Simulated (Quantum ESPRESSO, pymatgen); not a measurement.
# The cell of Al by four functionals, against the measured one

Al (space group Fm3̄m, No. 225), with a = 4.034 Å, as measured (doi:10.1021/jp102463p). The cell and the atoms were relaxed at zero pressure with four functionals in Quantum ESPRESSO.

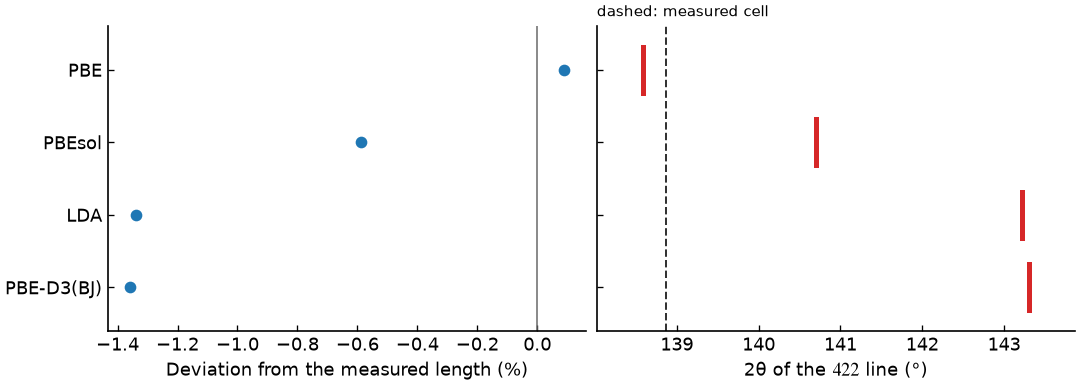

The volume deviates by −4.0 % with PBE-D3(BJ), the smallest cell, to +0.3 % with PBE, the largest. LDA, PBEsol and PBE follow in their usual order: LDA binds most strongly, PBE least. The dispersion correction in PBE-D3(BJ) makes the cell's volume 4.3 % smaller than with PBE alone. In a powder pattern that matters: with Cu Kα radiation (1.5418 Å) the (422) line stands at 138.86° for the measured cell and between 138.59° and 143.30° for the computed ones, a smaller cell giving the larger angle. The computed cells leave out thermal expansion and zero-point motion, which usually make a real cell slightly larger; the temperature of the measurement isn't recorded.

| functional | a (Å) | volume (%) |
| --- | --- | --- |
| measured | 4.034 |  |
| PBE-D3(BJ) | 3.979 | −4.0 |
| LDA | 3.980 | −4.0 |
| PBEsol | 4.010 | −1.8 |
| PBE | 4.038 | +0.3 |

Wall times of the underlying runs (Al), on shared hosts:

| program | run | level | atoms | k-mesh | cutoff | hardware | wall time |
| --- | --- | --- | --- | --- | --- | --- | --- |
| pymatgen | X-ray powder pattern | – | – | – | – | 3 threads of Intel Xeon at 2.80GHz (Skylake/Cascade Lake) | 5.2 s |
| Quantum ESPRESSO's pw.x | cell relaxation | PBE | 1 | 14×14×14 | 544.2 eV | 4 MPI ranks of Arm Neoverse V2 | 4 s |
| Quantum ESPRESSO's pw.x | cell relaxation | PBEsol | 1 | 14×14×14 | 544.2 eV | 4 MPI ranks of Arm Neoverse V2 | 3.9 s |
| Quantum ESPRESSO's pw.x | cell relaxation | PBE-D3(BJ) | 1 | 14×14×14 | 544.2 eV | 4 MPI ranks of Arm Neoverse V2 | 3.9 s |
| Quantum ESPRESSO's pw.x | cell relaxation | LDA | 1 | 14×14×14 | 544.2 eV | 4 MPI ranks of Arm Neoverse V2 | 3.9 s |

[This study's Quantum ESPRESSO runs used version 7.5.]
